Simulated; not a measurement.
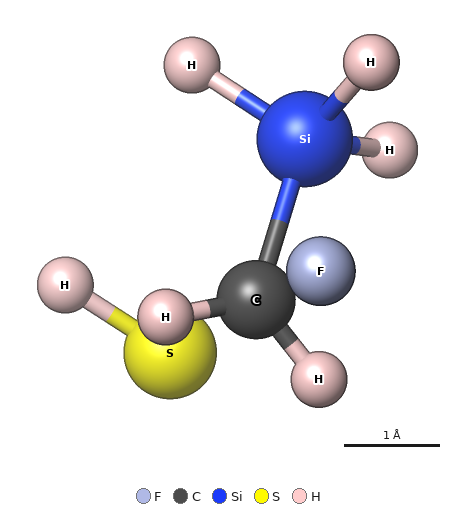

The input geometry (ball-and-stick view, seen at a tilt). Bond lengths as drawn: C–H 1.07 Å, C–Si 1.87 Å, H–S 1.33 Å and H–Si 1.47 to 1.48 Å.

# Run report: CH$_{6}$FSSi (charge −1), geometry relaxation (part 1 of 2)

The run: geometry relaxation of CH$_{6}$FSSi, charge −1. Method and program: RKS PBE0-D4/def2-SVPD.

The input holds or restrains some coordinates.

The input
```yaml
crystal:
  periodic: [false, false, false]
  atoms:
    - {symbol: F, position_ang: [-0.432100, -2.102800, -0.980900]}
    - {symbol: C, position_ang: [-0.687200, -0.506400, 0.015900]}
    - {symbol: Si, position_ang: [0.887300, 0.273600, -0.621800]}
    - {symbol: S, position_ang: [-1.172200, 1.313400, 1.312300]}
    - {symbol: H, position_ang: [-0.710600, -1.121700, 0.893700]}
    - {symbol: H, position_ang: [-1.618300, -0.374400, -0.500100]}
    - {symbol: H, position_ang: [0.599400, 1.552700, -1.285400]}
    - {symbol: H, position_ang: [1.818400, 0.528000, 0.494000]}
    - {symbol: H, position_ang: [1.614600, -0.556500, -1.585700]}
    - {symbol: H, position_ang: [-0.299400, 0.994100, 2.258100]}
basis:
  gaussian: {orbitals: def2-SVPD}
total_charge: -1
hamiltonian: {xc: pbe0, dispersion: d4}
relax: {f_tol: 0.04, max_steps: 150, escape_saddle: false, constraints: [{distance: [1, 3]}, {distance: [0, 1]}]}
```

Launch command:
```bash
dft run in.yaml --threads 8 --pin off --events-out ev --progress --plain --max-ram 19148MiB
```

Output
```
Functional definition: PBE0
  name "PBE0"
  cite "Adamo & Barone, J. Chem. Phys. 110, 6158 (1999) doi:10.1063/1.478522"
  cite "Perdew, Burke & Ernzerhof, Phys. Rev. Lett. 77, 3865 (1996) doi:10.1103/PhysRevLett.77.3865"
  parent pbe
  parameter a = 0.25
  parameter kappa = 0.804
  parameter beta = 0.06672455060314922
  exchange = (1 - a)*pbe_x(kappa = kappa, mu = beta*pi^2/3) + a*exact_x
  correlation = pbe_c(beta = beta)
1258 factors; their error is unknown
mean field evaluation 1: about -22544.5155 eV, gradient 1.5e1 eV
mean field evaluation 2: about -22544.7353 eV, gradient 1.4e1 eV
mean field evaluation 4: about -22545.1501 eV, gradient 1.8e0 eV
mean field evaluation 8: about -22545.1571 eV, gradient 4.4e-2 eV
mean field evaluation 16: about -22545.3224 eV, gradient 6.6e-5 eV
mean field -22545.32235581 eV, -828.5253148076 hartree, gradient 6.6e-5 eV, S^2 0.000000; 0 other end points of the search recorded, 0 dependent functions left out
the calculation of the forces begins
reference -22545.32239416 eV, -828.5253162172 hartree; 26, 26 occupied and 116, 116 virtual orbitals, 1258 factors
relax step   1: F+E_penalty+E_count = -22545.52143607 eV  Δ(F+E_penalty+E_count) = +0.000e0 eV  max|allowed force component| = 6.652e-1 eV/Å  Δτ_max = 0.0000 Å  (26 SCF iters, accepted)
  distance C 1 - S 3 held at 2.286384 Å   reaction = -1.7200e-1 eV/Å
  distance F 0 - C 1 held at 1.899258 Å   reaction = -1.7395e-1 eV/Å
these checks for a lower state are left out or cut short: starts, cluster_reference, orbital_swaps, neighbouring_geometries, increment
1258 factors; their error is unknown
mean field -22545.36288616 eV, -828.5268042704 hartree, gradient 1.7e-5 eV, S^2 0.000000; 0 other end points of the search recorded, 0 dependent functions left out
[... from here on the field's lines of each further geometry are left out, up to the last ...]
relax step   2: F+E_penalty+E_count = -22545.56139412 eV  Δ(F+E_penalty+E_count) = -3.996e-2 eV  max|allowed force component| = 2.742e-1 eV/Å  Δτ_max = 0.1401 Å  (30 SCF iters, accepted)
relax step   3: F+E_penalty+E_count = -22545.56773612 eV  Δ(F+E_penalty+E_count) = -6.342e-3 eV  max|allowed force component| = 2.530e-1 eV/Å  Δτ_max = 0.0801 Å  (31 SCF iters, accepted)
relax step   4: F+E_penalty+E_count = -22545.57261411 eV  Δ(F+E_penalty+E_count) = -4.878e-3 eV  max|allowed force component| = 5.266e-2 eV/Å  Δτ_max = 0.0226 Å  (31 SCF iters, accepted)
relax step   5: F+E_penalty+E_count = -22545.57316670 eV  Δ(F+E_penalty+E_count) = -5.526e-4 eV  max|allowed force component| = 2.801e-2 eV/Å  Δτ_max = 0.0077 Å  (32 SCF iters, accepted)
relax step   6: F+E_penalty+E_count = -22545.57434084 eV  Δ(F+E_penalty+E_count) = -1.174e-3 eV  max|allowed force component| = 4.571e-2 eV/Å  Δτ_max = 0.0330 Å  (29 SCF iters, accepted)
relax step   7: F+E_penalty+E_count = -22545.57544948 eV  Δ(F+E_penalty+E_count) = -1.109e-3 eV  max|allowed force component| = 5.733e-2 eV/Å  Δτ_max = 0.0445 Å  (29 SCF iters, accepted)
relax step   8: F+E_penalty+E_count = -22545.57691853 eV  Δ(F+E_penalty+E_count) = -1.469e-3 eV  max|allowed force component| = 9.327e-2 eV/Å  Δτ_max = 0.1001 Å  (30 SCF iters, accepted)
relax step   9: F+E_penalty+E_count = -22545.57812449 eV  Δ(F+E_penalty+E_count) = -1.206e-3 eV  max|allowed force component| = 8.030e-2 eV/Å  Δτ_max = 0.0202 Å  (30 SCF iters, accepted)
relax step  10: F+E_penalty+E_count = -22545.58115290 eV  Δ(F+E_penalty+E_count) = -3.028e-3 eV  max|allowed force component| = 1.792e-1 eV/Å  Δτ_max = 0.1143 Å  (32 SCF iters, accepted)
relax step  11: F+E_penalty+E_count = -22545.58461571 eV  Δ(F+E_penalty+E_count) = -3.463e-3 eV  max|allowed force component| = 4.598e-1 eV/Å  Δτ_max = 0.1162 Å  (32 SCF iters, accepted)
relax step  12: F+E_penalty+E_count = -22545.59936945 eV  Δ(F+E_penalty+E_count) = -1.475e-2 eV  max|allowed force component| = 6.036e-1 eV/Å  Δτ_max = 0.1086 Å  (32 SCF iters, accepted)
relax step  13: F+E_penalty+E_count = -22545.65823282 eV  Δ(F+E_penalty+E_count) = -5.886e-2 eV  max|allowed force component| = 8.404e-1 eV/Å  Δτ_max = 0.1996 Å  (36 SCF iters, accepted)
relax step  14: F+E_penalty+E_count = -22545.76829577 eV  Δ(F+E_penalty+E_count) = -1.101e-1 eV  max|allowed force component| = 5.500e-1 eV/Å  Δτ_max = 0.1966 Å  (36 SCF iters, accepted)
relax step  15: F+E_penalty+E_count = -22545.74373313 eV  Δ(F+E_penalty+E_count) = +2.456e-2 eV  max|allowed force component| = 1.139e0 eV/Å  Δτ_max = 0.1934 Å  (35 SCF iters, rejected (line search))
relax step  16: F+E_penalty+E_count = -22545.83000215 eV  Δ(F+E_penalty+E_count) = -6.171e-2 eV  max|allowed force component| = 3.015e-1 eV/Å  Δτ_max = 0.0961 Å  (30 SCF iters, accepted)
relax step  17: F+E_penalty+E_count = -22545.85267038 eV  Δ(F+E_penalty+E_count) = -2.267e-2 eV  max|allowed force component| = 1.539e-1 eV/Å  Δτ_max = 0.0996 Å  (31 SCF iters, accepted)
relax step  18: F+E_penalty+E_count = -22545.86402555 eV  Δ(F+E_penalty+E_count) = -1.136e-2 eV  max|allowed force component| = 8.970e-2 eV/Å  Δτ_max = 0.1500 Å  (31 SCF iters, accepted)
relax step  19: F+E_penalty+E_count = -22545.86455111 eV  Δ(F+E_penalty+E_count) = -5.256e-4 eV  max|allowed force component| = 1.897e-1 eV/Å  Δτ_max = 0.1517 Å  (30 SCF iters, accepted)
relax step  20: F+E_penalty+E_count = -22545.86547441 eV  Δ(F+E_penalty+E_count) = -9.233e-4 eV  max|allowed force component| = 1.332e-1 eV/Å  Δτ_max = 0.0416 Å  (31 SCF iters, accepted)
the calculation of the forces begins
reference -22545.67145521 eV, -828.5381439740 hartree; 26, 26 occupied and 116, 116 virtual orbitals, 1258 factors
relax step  21: F+E_penalty+E_count = -22545.86785719 eV  Δ(F+E_penalty+E_count) = -2.383e-3 eV  max|allowed force component| = 3.551e-3 eV/Å  Δτ_max = 0.0204 Å  (33 SCF iters, accepted)
  distance C 1 - S 3 held at 2.286384 Å   reaction = +1.0122e0 eV/Å
  distance F 0 - C 1 held at 1.899258 Å   reaction = -2.2786e0 eV/Å
1258 factors; their error is unknown
mean field evaluation 160: about -22545.5073 eV, gradient 1.4e-1 eV
```

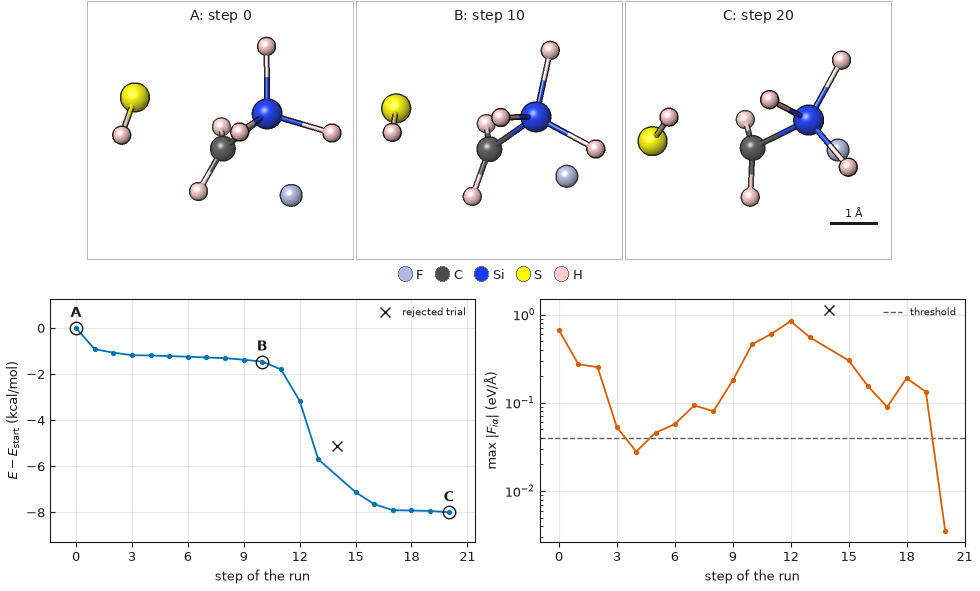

Frames of the restrained relaxation (ball-and-stick view, seen at a tilt) above the curves, on which the letters mark them (the first geometry is step 0 here and step 1 in the log).

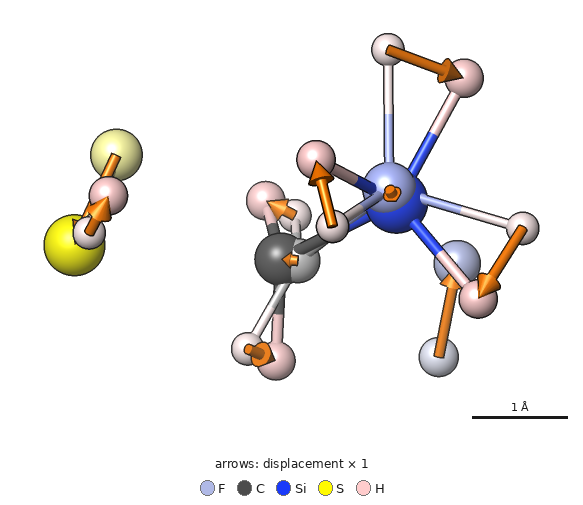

Start (faint) and end (solid) with the displacements as orange arrows, at true length (ball-and-stick view, seen at a tilt). The two geometries are laid on each other by the best rigid fit. S4 moves most after the best rigid fit: 1.05 Å. Largest moves by element: S 1.05 Å, F 1.02 Å, H 1.00 Å, Si 0.22 Å, C 0.18 Å. Among the contacts that change: Si3–H8 1.475 → 1.542 Å, Si3–H7 1.469 → 1.505 Å, S4–H10 1.326 → 1.351 Å, C2–H5 1.072 → 1.088 Å. Among the angles that change: H7–Si3–H8 108.4° → 98.5°, H8–Si3–H9 106.4° → 98.5°, C2–Si3–H7 110.6° → 117.9°. After 20 geometry steps the energy has fallen by 7.99 kcal/mol. Largest force component left free by the constraints: 0.67 eV/Å at the start, 0.0036 eV/Å at the end. The line search rejected the trial step at point 14 (counted from 0) and went back. (Atoms are counted from 1 in the order of the input.)

```
mean field -22545.67141697 eV, -828.5381425687 hartree, gradient 6.4e-6 eV, S^2 0.000000; 1 other end points of the search recorded, 0 dependent functions left out
the calculation of the forces begins
reference -22545.67145521 eV, -828.5381439740 hartree; 26, 26 occupied and 116, 116 virtual orbitals, 1258 factors
Total energy: -22545.86789543 eV, -828.5453630189 hartree
Atom 0 at    -0.338264    -1.230305    -1.513998 Å, force     0.553487    -0.960313    -1.988622 eV/Å
Atom 1 at    -0.799919    -0.429552     0.145173 Å, force    -0.714999     1.440113     2.869162 eV/Å
Atom 2 at     0.799668     0.071006    -0.680471 Å, force    -0.000145    -0.000520    -0.002664 eV/Å
Atom 3 at    -1.156355     0.655555     2.125841 Å, force     0.155111    -0.480994    -0.875260 eV/Å
Atom 4 at    -0.856631    -1.420924     0.590775 Å, force    -0.000588     0.002317    -0.003345 eV/Å
Atom 5 at    -1.733507    -0.087404    -0.297378 Å, force     0.003551    -0.002157    -0.000598 eV/Å
Atom 6 at     0.716746     0.906838    -1.929642 Å, force    -0.000273    -0.000511    -0.000633 eV/Å
Atom 7 at     1.448955     1.116027     0.249363 Å, force    -0.000188    -0.000495     0.000763 eV/Å
Atom 8 at     1.922297    -0.931443    -0.706888 Å, force     0.000896     0.001047     0.000388 eV/Å
Atom 9 at    -0.003089     1.350202     2.017326 Å, force     0.003149     0.001514     0.000809 eV/Å
Dipole moment:    -0.031500    -0.107730    -0.131370 e Å
```

Trajectory as extended XYZ (Å, eV, eV/Å), 21 frames, from step=1 to step=21
```
10
Properties=species:S:1:pos:R:3:forces:R:3 step=1 energy=-22545.52144
F    -0.4321   -2.1028   -0.9809    0.0601  -0.0481  -0.0910
C    -0.6872   -0.5064    0.0159    0.4478   0.2292  -0.0990
Si    0.8873    0.2736   -0.6218   -0.6652  -0.3423   0.3210
S    -1.1722    1.3134    1.3123   -0.4489   0.3797  -0.3444
H    -0.7106   -1.1217    0.8937   -0.0093  -0.3342   0.3110
H    -1.6183   -0.3744   -0.5001   -0.4278  -0.0001  -0.2674
H     0.5994    1.5527   -1.2854   -0.0733   0.4687  -0.2711
H     1.8184    0.5280    0.4940    0.3069   0.1065   0.3574
H     1.6146   -0.5565   -1.5857    0.3738  -0.3369  -0.4463
H    -0.2994    0.9941    2.2581    0.4359  -0.1226   0.5297
10
Properties=species:S:1:pos:R:3:forces:R:3 step=2 energy=-22545.56139
F    -0.4143   -2.0752   -1.0082    0.0392  -0.1877  -0.1870
C    -0.6958   -0.5050    0.0225    0.2762   0.0712   0.0628
Si    0.8789    0.2557   -0.6337   -0.1946  -0.1717   0.1334
S    -1.1400    1.3263    1.3174   -0.2044   0.1981  -0.0016
H    -0.7084   -1.1672    0.8786   -0.0086   0.0071   0.0955
H    -1.6323   -0.3937   -0.5102   -0.1468   0.0966   0.0162
H     0.6002    1.5504   -1.3175   -0.0375   0.1342  -0.0818
H     1.8244    0.5268    0.4913    0.0908   0.0326   0.0889
H     1.6311   -0.5786   -1.6134    0.1116  -0.0814  -0.1200
H    -0.3439    1.0604    2.3732    0.0742  -0.0990  -0.0064
10
Properties=species:S:1:pos:R:3:forces:R:3 step=3 energy=-22545.56774
F    -0.4169   -2.0581   -1.0128    0.0550  -0.1863  -0.1335
C    -0.6903   -0.5005    0.0390   -0.1097   0.1535  -0.0409
Si    0.8823    0.2493   -0.6295   -0.0364  -0.0436  -0.0345
S    -1.1800    1.3398    1.3044    0.2015  -0.0249   0.3127
H    -0.7000   -1.1596    0.9019   -0.0250   0.0609   0.0003
H    -1.6401   -0.3705   -0.4754    0.0870  -0.0758  -0.0076
H     0.5989    1.5492   -1.3244    0.0002  -0.0251   0.0073
H     1.8371    0.5329    0.4965   -0.0115   0.0098  -0.0097
H     1.6473   -0.5856   -1.6171   -0.0053   0.0191   0.0447
H    -0.3384    1.0030    2.3176   -0.1556   0.1125  -0.1387
10
Properties=species:S:1:pos:R:3:forces:R:3 step=4 energy=-22545.57261
F    -0.4128   -2.0603   -1.0139    0.0444  -0.1816  -0.1370
C    -0.6940   -0.4997    0.0315    0.0074   0.1177   0.0456
Si    0.8802    0.2486   -0.6326   -0.0370  -0.0489   0.0065
S    -1.1668    1.3307    1.3173    0.0088   0.0908   0.1275
H    -0.7085   -1.1499    0.8998   -0.0078  -0.0035  -0.0096
H    -1.6385   -0.3784   -0.4913    0.0055  -0.0050   0.0087
H     0.5965    1.5455   -1.3295   -0.0052   0.0025  -0.0100
H     1.8305    0.5364    0.4944    0.0025   0.0103   0.0041
H     1.6490   -0.5873   -1.6126    0.0106   0.0012   0.0078
H    -0.3357    1.0144    2.3369   -0.0292   0.0165  -0.0438
10
Properties=species:S:1:pos:R:3:forces:R:3 step=5 energy=-22545.57317
F    -0.4110   -2.0554   -1.0186    0.0405  -0.1927  -0.1453
C    -0.6955   -0.4987    0.0317    0.0075   0.1168   0.0685
Si    0.8789    0.2465   -0.6323   -0.0146  -0.0280   0.0001
S    -1.1652    1.3293    1.3222   -0.0255   0.0955   0.0844
H    -0.7108   -1.1520    0.8976   -0.0071  -0.0033  -0.0044
H    -1.6395   -0.3771   -0.4915   -0.0027   0.0028   0.0071
H     0.5938    1.5406   -1.3347   -0.0036  -0.0031  -0.0065
H     1.8268    0.5418    0.4953   -0.0008   0.0077   0.0004
H     1.6533   -0.5905   -1.6071    0.0068   0.0018   0.0090
H    -0.3309    1.0154    2.3376   -0.0006   0.0024  -0.0133
```

The PBE0-D4/def2-SVPD run behind this (10 atoms in its input) took 17 s of wall time on 8 threads of Intel Xeon 6975P-C. The host was shared, so the time is rough. The program was a development build.
